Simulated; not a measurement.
## Run report: CrS2Cl2 (charge +1), single-point calculation

System: CrS2Cl2, charge +1, multiplicity 2.
Method: UKS PBE0-D4/def2-SVP.

The geometry comes from this level: r2SCAN-D4/def2-SVP.

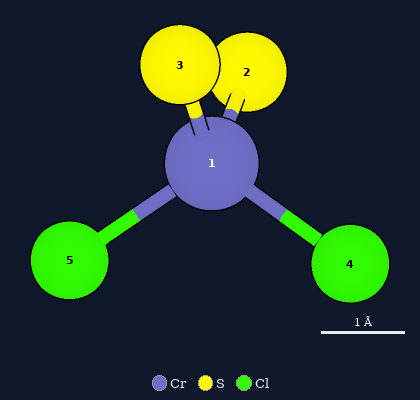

Fig. 1: The input geometry (ball-and-stick view, seen at a tilt; atoms are numbered from 1 in the order of the input). Sticks mark near contacts. Bond lengths as drawn: Cl–Cr 2.11 Å and Cr–S 1.97 Å.

### The input
```yaml
crystal:
  periodic: [false, false, false]
  atoms:
    - {symbol: Cr, position_ang: [0.013636, -0.000025, 0.009562]}
    - {symbol: S, position_ang: [0.032066, -0.016037, 1.983023]}
    - {symbol: S, position_ang: [1.874445, 0.011108, -0.648027]}
    - {symbol: Cl, position_ang: [-0.965539, 1.751069, -0.658053]}
    - {symbol: Cl, position_ang: [-0.954608, -1.746115, -0.686504]}
basis:
  gaussian: {orbitals: def2-SVP}
total_charge: 1
magnetization: {spin_polarized: true, initial_magnetization: 1}
hamiltonian: {xc: pbe0, dispersion: d4}
output: {orbitals: {seedname: orbitals}}
```

Command:
```bash
dft run in.yaml --threads 4 --pin off --events-out ev --progress --plain --max-ram 3916MiB
```

### The program's output
```
Functional definition: PBE0
  name "PBE0"
  cite "Adamo & Barone, J. Chem. Phys. 110, 6158 (1999) doi:10.1063/1.478522"
  cite "Perdew, Burke & Ernzerhof, Phys. Rev. Lett. 77, 3865 (1996) doi:10.1103/PhysRevLett.77.3865"
  parent pbe
  parameter a = 0.25
  parameter kappa = 0.804
  parameter beta = 0.06672455060314922
  exchange = (1 - a)*pbe_x(kappa = kappa, mu = beta*pi^2/3) + a*exact_x
  correlation = pbe_c(beta = beta)
987 factors; integrals over basis functions are off by at most 4.0e-4 eV
mean field evaluation 1: about -75025.5643 eV, gradient 1.4e2 eV
mean field evaluation 2: about -74812.8652 eV, gradient 2.3e2 eV
mean field evaluation 4: about -75088.2293 eV, gradient 1.6e1 eV
mean field evaluation 8: about -75089.8498 eV, gradient 6.9e-1 eV
mean field evaluation 16: about -75090.0826 eV, gradient 2.3e-1 eV
mean field evaluation 32: about -75046.1733 eV, gradient 9.3e1 eV
mean field evaluation 64: about -75067.1291 eV, gradient 6.5e1 eV
mean field evaluation 96: about -75060.1314 eV, gradient 7.6e1 eV
mean field evaluation 128: about -75090.0832 eV, gradient 6.9e-5 eV
mean field evaluation 160: about -75089.1993 eV, gradient 1.8e0 eV
mean field evaluation 192: about -75089.8399 eV, gradient 1.5e0 eV
mean field evaluation 224: about -75089.1823 eV, gradient 2.9e0 eV
mean field -75090.08319516 eV, -2759.5096595358 hartree, gradient 4.4e-5 eV, S^2 1.375990; 14 other end points of the search recorded, 0 dependent functions left out
reference -75090.08325844 eV, -2759.5096618610 hartree; 45, 44 occupied and 58, 59 virtual orbitals, 987 factors
Total energy: -75090.33329164 eV, -2759.5188504117 hartree
```

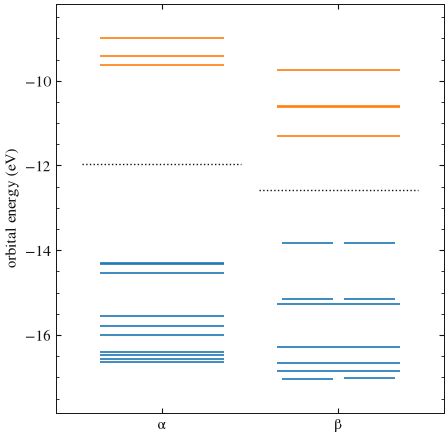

Fig. 2: Orbital energies near the frontier for α and β spins; the dotted line parts filled from empty levels, and levels within 0.02 eV of each other stand side by side. α: highest filled −14.30 eV, lowest empty −9.62 eV, 4.68 eV apart; β: highest filled −13.83 eV, lowest empty −11.30 eV, 2.53 eV apart.

### Results in brief

- outcome: converged
- total energy: −75090.3333 eV
- mean-field energy: −75090.0833 eV
- dispersion energy: −0.2500 eV
- ⟨S²⟩: 1.376
- SCF solution under orbital rotations: stable
- HOMO (either spin): −13.83 eV
- LUMO (either spin): −11.30 eV
- hardware: 4 threads of Arm Neoverse V1, 23 GiB of memory available, shared host
- wall time: 28 s (CPU time 1.8 min)
- peak memory: 0.47 GiB

⟨S²⟩ is 1.38 against 0.75 for a pure state: the solution is spin-contaminated.
